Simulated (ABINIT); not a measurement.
**Te2Mo (P6_3/mmc): G0W0 with and without spin-orbit coupling**

Is the spin-orbit change of the gap of Te2Mo (P6_3/mmc) the same in DFT and in GW?

Program: ABINIT 10.8.3. Level of theory: PBE and many-body steps on it, plane waves. Results are calculated unless marked as measured.

**What was measured.**

- Gap 0.96 ± 0.02 eV: smallest (indirect) quasiparticle gap from STS band onsets; scanning tunneling spectroscopy; 77 K; bulk crystal (um-thick flakes cleaved in ultrahigh vacuum) (“Surface transport and band gap structure of exfoliated 2H-MoTe2 crystals”, 2014, arxiv:1407.1219).

- Gap 0.83 ± 0.05 eV: smallest (indirect) gap from electron and hole threshold voltage difference; ionic-liquid gated field-effect transistor; 270 K; film (exfoliated flakes 20-40 nm thick on SiO2/Si) (“Surface transport and band gap structure of exfoliated 2H-MoTe2 crystals”, 2014, arxiv:1407.1219).

- Gap 1.06 eV: direct gap at K (A transition); photoreflectance; 295 K; bulk crystal (commercial Bridgman-grown bulk crystal) (“Photoacoustic and modulated reflectance studies of indirect and direct band gap in van der Waals crystals”, 2017, pmc:5684221).

- Gap 1.03 eV: direct optical gap (A exciton hot luminescence) from PL; photoluminescence; 300 K; bulk crystal (thick exfoliated flake, about 50 layers or more) (“Direct versus indirect band gap emission and exciton-exciton annihilation in atomically thin molybdenum ditelluride (MoTe2)”, 2016, arxiv:1602.03071).

- Gap 0.94 eV: indirect optical gap from PL (phonon-assisted emission peak); photoluminescence; 300 K; bulk crystal (thick exfoliated flake, about 50 layers or more) (“Direct versus indirect band gap emission and exciton-exciton annihilation in atomically thin molybdenum ditelluride (MoTe2)”, 2016, arxiv:1602.03071).

This is a selection; 1 further report is not listed.

Report form: the programs' logs are mostly left out.

## Step 1: The structure

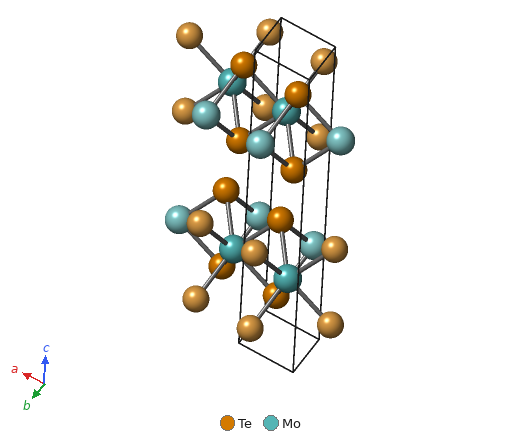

Start, viewed from a free direction; tellurium orange, molybdenum teal. 2×1×1 cells are drawn. Some periodic images of atoms are drawn too.

As a file:

```cif
data_structure
_symmetry_space_group_name_H-M 'P6_3/mmc'
_symmetry_Int_Tables_number 194
_cell_length_a 3.5182
_cell_length_b 3.5182
_cell_length_c 13.9736
_cell_angle_alpha 90.000
_cell_angle_beta 90.000
_cell_angle_gamma 120.000
_cell_volume 149.79
loop_
_atom_site_label
_atom_site_type_symbol
_atom_site_symmetry_multiplicity
_atom_site_Wyckoff_symbol
_atom_site_fract_x
_atom_site_fract_y
_atom_site_fract_z
_atom_site_occupancy
Te1 Te 4 f 0.33333 0.66667 0.62100 1
Mo1 Mo 2 c 0.33333 0.66667 0.25000 1
```

The cell and positions come from the Crystallography Open Database and are kept as given unless a step says otherwise. Spin-orbit coupling is left out unless a step names it.

## Step 2: Empty states on the mesh, 3×3×1 mesh, 147 bands

This step: ABINIT 10.8.3; DFT, PBE, plane waves, norm-conserving pseudopotentials.

The sums over transitions need many empty states on a uniform mesh; this step solves for them.

run.abi reads:

```
acell 3*1.0 Angstrom
rprim 
  3.518200000003 -0.000000000001 0.000000000000
  -1.759100000001 3.046850575598 0.000000000000
  0.000000000000 0.000000000000 13.973600000000
ntypat 2
znucl 52 42
natom 6
typat 1 1 1 1 2 2
xred 
  0.333333333333 0.666666666667 0.621000000000
  0.666666666667 0.333333333333 0.121000000000
  0.333333333333 0.666666666667 0.879000000000
  0.666666666667 0.333333333333 0.379000000000
  0.333333333333 0.666666666667 0.250000000000
  0.666666666667 0.333333333333 0.750000000000
pp_dirpath "pseudos"
pseudos "Te.upf, Mo.upf"
ecut 39
ngkpt 3 3 1
nshiftk 1
shiftk 0 0 0
kptopt 1
chksymbreak 0
iscf -2
irdden 1
istwfk *1
nband 147
nbdbuf 12
tolwfr 1e-09
nstep 60
prtvol 0
indata_prefix "in"
outdata_prefix "out"
tmpdata_prefix "tmp"
```

Started as:

```
$ OMP_NUM_THREADS=1 mpirun -n 3 abinit run.abi > log
```

Elapsed: 94 s, on 3 MPI ranks of Intel Xeon Platinum 8488C (Sapphire Rapids), shared host; peak memory 0.43 GiB; 4.7 min of CPU time.

This step gave:

```
gap                                                           : 0.9742 eV
k of the valence top                                          : 0, 0, 0
k of the conduction bottom                                    : 0.3333, 0.3333, 0
least direct gap                                              : 1.039 eV
k points computed                                             : 3
lowest point of the top converged band, above the valence top : 27.55 eV
```

On this mesh the gap is 0.974 eV.

The density comes from a self-consistent run that is not shown.

## Step 3: Screening, 3×3×1 mesh, 135 bands, screening to 98 eV

The RPA dielectric matrix is built and inverted for each q.

This step: RPA screening on PBE, plane waves, norm-conserving pseudopotentials.

Edit run.abi of step 2 so:

```diff
@@ -24,10 +24,11 @@
 chksymbreak 0
-iscf -2
-irdden 1
 istwfk *1
-nband 147
-nbdbuf 12
-tolwfr 1e-09
-nstep 60
-prtvol 0
+occopt 1
+irdwfk 1
+optdriver 3
+nband 135
+ecuteps 3.6
+inclvkb 0
+awtr 1
+symchi 1
 indata_prefix "in"
```

Started as:

```
$ OMP_NUM_THREADS=1 mpirun -n 4 abinit run.abi > log
```

Wall time 29 s (4 MPI ranks); peak memory 1.4 GiB.

This step gave:

```
ε∞ with local fields, on this mesh, along the program's q direction : 21.43
the same without local fields                                       : 24.18
plasma frequency                                                    : 33.79 eV
plane waves in the screening matrix                                 : 329
```

Local fields lower ε∞ by 11 %. On a Γ-centred mesh this coarse the value itself is usually too large, while a short band sum pulls it down.

## Step 4: Scalar-relativistic

The self-energy is evaluated for the states that the input lists, and the levels follow from it, in one-shot runs by the linearised quasiparticle equation.

This step: G0W0 on PBE, plane waves, norm-conserving pseudopotentials.

Edit run.abi of step 3 so:

```diff
@@ -27,8 +27,17 @@
 irdwfk 1
-optdriver 3
+optdriver 4
 nband 135
+gwcalctyp 0
+ecutsigx 39
+symsigma 1
+nkptgw 2
+kptgw 
+  0.0000000000 0.0000000000 0.0000000000
+  0.3333333333 0.3333333333 0.0000000000
+bdgw 
+  61 64
+  61 64
 ecuteps 3.6
-inclvkb 0
-awtr 1
-symchi 1
+irdscr 1
+ppmodel 1
 indata_prefix "in"
```

Run time: 12 s. Hardware: 4 MPI ranks; peak memory 1.4 GiB.

This step gave:

- G0W0 gap on the points computed: 1.425 eV
- starting gap on the mesh: 0.9742 eV
- k of the valence top: 0, 0, 0
- k of the conduction bottom: 0.3333, 0.3333, 0
- Z at the valence top: 0.781
- Z at the conduction bottom: 0.772
- least direct G0W0 gap on the computed points: 1.482 eV

The gap on the mesh goes from 0.97 eV to 1.42 eV, a correction of +0.45 eV.

## Step 5: Empty states on the mesh, 3×3×1 mesh, 296 bands

This step: DFT, PBE with spin-orbit coupling, plane waves, norm-conserving pseudopotentials.

Edit run.abi of step 4 so:

```diff
@@ -19,2 +19,3 @@
 ecut 39
+nspinor 2
 ngkpt 3 3 1
@@ -24,20 +25,10 @@
 chksymbreak 0
+iscf -2
+irdden 1
 istwfk *1
-occopt 1
-irdwfk 1
-optdriver 4
-nband 135
-gwcalctyp 0
-ecutsigx 39
-symsigma 1
-nkptgw 2
-kptgw 
-  0.0000000000 0.0000000000 0.0000000000
-  0.3333333333 0.3333333333 0.0000000000
-bdgw 
-  61 64
-  61 64
-ecuteps 3.6
-irdscr 1
-ppmodel 1
+nband 296
+nbdbuf 26
+tolwfr 1e-09
+nstep 60
+prtvol 0
 indata_prefix "in"
```

Started as:

```
$ OMP_NUM_THREADS=1 mpirun -n 3 abinit run.abi > log
```

Wall time 9.6 min (3 MPI ranks); peak memory 0.73 GiB; 29 min of CPU time.

Numbers from this step:

```yaml
gap: 0.9276 eV
k_of_the_valence_top: 0, 0, 0
k_of_the_conduction_bottom: 0.3333, 0.3333, 0
least_direct_gap: 0.9725 eV
k_points_computed: 3
lowest_point_of_the_top_converged_band_above_the_valence_top: 28.41 eV
```

On this mesh the gap is 0.928 eV.

The density comes from a self-consistent run that is not shown, made with spin-orbit coupling and fully relativistic files.

## Step 6: Screening, 3×3×1 mesh, 270 bands, screening to 98 eV

This step: RPA screening on PBE with spin-orbit coupling, plane waves, norm-conserving pseudopotentials.

Edit run.abi of step 5 so:

```diff
@@ -25,10 +25,11 @@
 chksymbreak 0
-iscf -2
-irdden 1
 istwfk *1
-nband 296
-nbdbuf 26
-tolwfr 1e-09
-nstep 60
-prtvol 0
+occopt 1
+irdwfk 1
+optdriver 3
+nband 270
+ecuteps 3.6
+inclvkb 0
+awtr 1
+symchi 1
 indata_prefix "in"
```

Started as:

```
$ OMP_NUM_THREADS=1 mpirun -n 4 abinit run.abi > log
```

It took 4 min on 4 MPI ranks; peak memory 4.4 GiB; 16 min of CPU time.

This step gave:

| Quantity | Value |
| --- | --- |
| ε∞ with local fields, on this mesh, along the program's q direction | 22.39 |
| the same without local fields | 25.22 |
| plasma frequency | 33.79 eV |
| plane waves in the screening matrix | 329 |

## Step 7: With spin-orbit coupling

This step: G0W0 on PBE with spin-orbit coupling, plane waves, norm-conserving pseudopotentials.

Edit run.abi of step 6 so:

```diff
@@ -28,8 +28,17 @@
 irdwfk 1
-optdriver 3
+optdriver 4
 nband 270
+gwcalctyp 0
+ecutsigx 39
+symsigma 0
+nkptgw 2
+kptgw 
+  0.0000000000 0.0000000000 0.0000000000
+  0.3333333333 0.3333333333 0.0000000000
+bdgw 
+  121 128
+  121 128
 ecuteps 3.6
-inclvkb 0
-awtr 1
-symchi 1
+irdscr 1
+ppmodel 1
 indata_prefix "in"
```

The job ended after 2.6 min (4 MPI ranks; peak memory 3.7 GiB; 10 min of CPU time).

This step gave:

| Item | Value |
| --- | --- |
| G0W0 gap on the points computed | 1.349 eV |
| starting gap on the mesh | 0.9276 eV |
| k of the valence top | 0, 0, 0 |
| k of the conduction bottom | 0.3333, 0.3333, 0 |
| Z at the valence top | 0.778 |
| Z at the conduction bottom | 0.771 |
| least direct G0W0 gap on the computed points | 1.411 eV |

Against G0W0 in ABINIT (3×3×1 mesh, 135 bands, screening to 98 eV, Godby-Needs plasmon pole), the gap moves by −0.076 eV.

## Step 8: The runs together

Times are wall times on 4 MPI ranks of Intel Xeon Platinum 8488C (Sapphire Rapids), shared host, good to a factor of about two. A run's time includes the screening step that it read.

| run | mesh | bands | screening cutoff (eV) | DFT gap (eV) | gap on the mesh (eV) | direct (eV) | ε∞ used | time |
| --- | --- | --- | --- | --- | --- | --- | --- | --- |
| scalar-relativistic | 3×3×1 | 135 | 98 | 0.974 | 1.425 | 1.482 | 21.43 | 41 s |
| with spin-orbit coupling | 3×3×1 | 270 | 98 | 0.928 | 1.349 | 1.411 | 22.39 | 6.6 min |

## Step 9: Outcome

| Quantity | Value |
| --- | --- |
| scalar-relativistic | 1.425 eV |
| with spin-orbit coupling | 1.349 eV |
| known limits | not at the basis limit; screening head approximate; no spin-orbit coupling in some runs; coarse k mesh |

With spin-orbit coupling: −0.076 eV against scalar-relativistic, −0.047 eV of it in the start. Against experiment, by with spin-orbit coupling: the gap of 1.35 eV lies +0.39 eV from the measured 0.96 ± 0.02 eV (indirect, 77 K, 2014); the gap of 1.35 eV lies +0.52 eV from the measured 0.83 ± 0.05 eV (indirect, 270 K, 2014); the direct gap of 1.41 eV lies +0.35 eV from the measured 1.06 eV (direct, 295 K, 2017); the gap of 1.35 eV lies +0.32 eV from the measured 1.03 eV (exciton, 300 K, 2016); the gap of 1.35 eV lies +0.41 eV from the measured 0.94 eV (exciton, 300 K, 2016). An exciton line or allowed optical edge lies below the quasiparticle gap by the binding energy; a forbidden edge can push the onset above it. These are gaps on the mesh, at modest bands and cutoff. The calculation has static nuclei and no excitons; a measured gap holds zero-point and thermal motion, which mostly lowers it. Bands and cutoff are finite, so the gap is not at the basis limit. The miss can reach some tenths of an eV and take either sign; the mesh is an error of its own. In the G0W0 runs levels were corrected at 2 k points alone, so a gap called «on the mesh» is the least over those, and an edge elsewhere would be missed. The 3×3×1 mesh is coarse for this cell, which bears on the long-range parts of exchange and screening. The long-wavelength limit of the screening leaves out the non-local commutator, which shifts ε∞.

[Paths, hosts, dates, memory and timing lines, banners, echoed tables and standing remarks are left out of the program output.]

[Logs are printed without paths, hosts, clocks, repeated set-up lines and the standing remarks that a program may print on its own settings, such as how far it seeks lower states.]

[Runs of the session that timed out or met a known fault of the program may be left out.]

[Hosts, paths, dates, database ids (printed as entryN), source tags and the programs' standing remarks are cut or masked in the printed files.]

[G0W0 gaps are taken among the corrected bands and points alone; a level outside them can change the order at an edge.]

[Where the unnamed code stands beside ABINIT at settings called matched, ABINIT's density can come from a denser mesh and the files from another edition; pairs whose starting gaps differed by over 0.03 eV were left out, so agreement reads better than it is.]
